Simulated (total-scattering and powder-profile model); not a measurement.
# Thermal motion in the pair distribution function of SrPb₃

SrPb₃, tetragonal, space group P4/mmm (No. 123); a = 4.965 Å and c = 5.024 Å. G(r) was computed for X-rays from the same positions with three strengths of thermal motion, and cut at Q = 25 Å⁻¹.

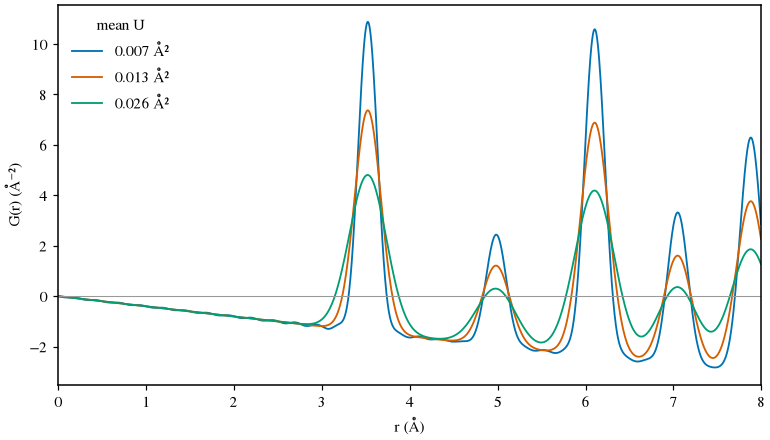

The highest peak shown, at 3.52 Å, sinks from 10.9 to 4.8 Å⁻² as the mean square displacement of the atoms (along one direction) goes from 0.007 to 0.026 Å². A pair's distance spreads by the displacements of both atoms, so its peak has the variance Uᵢ + Uⱼ; the number of pairs, and with it the area, stays. The model lets near neighbours move partly together, which keeps the first peaks sharper than the far ones.
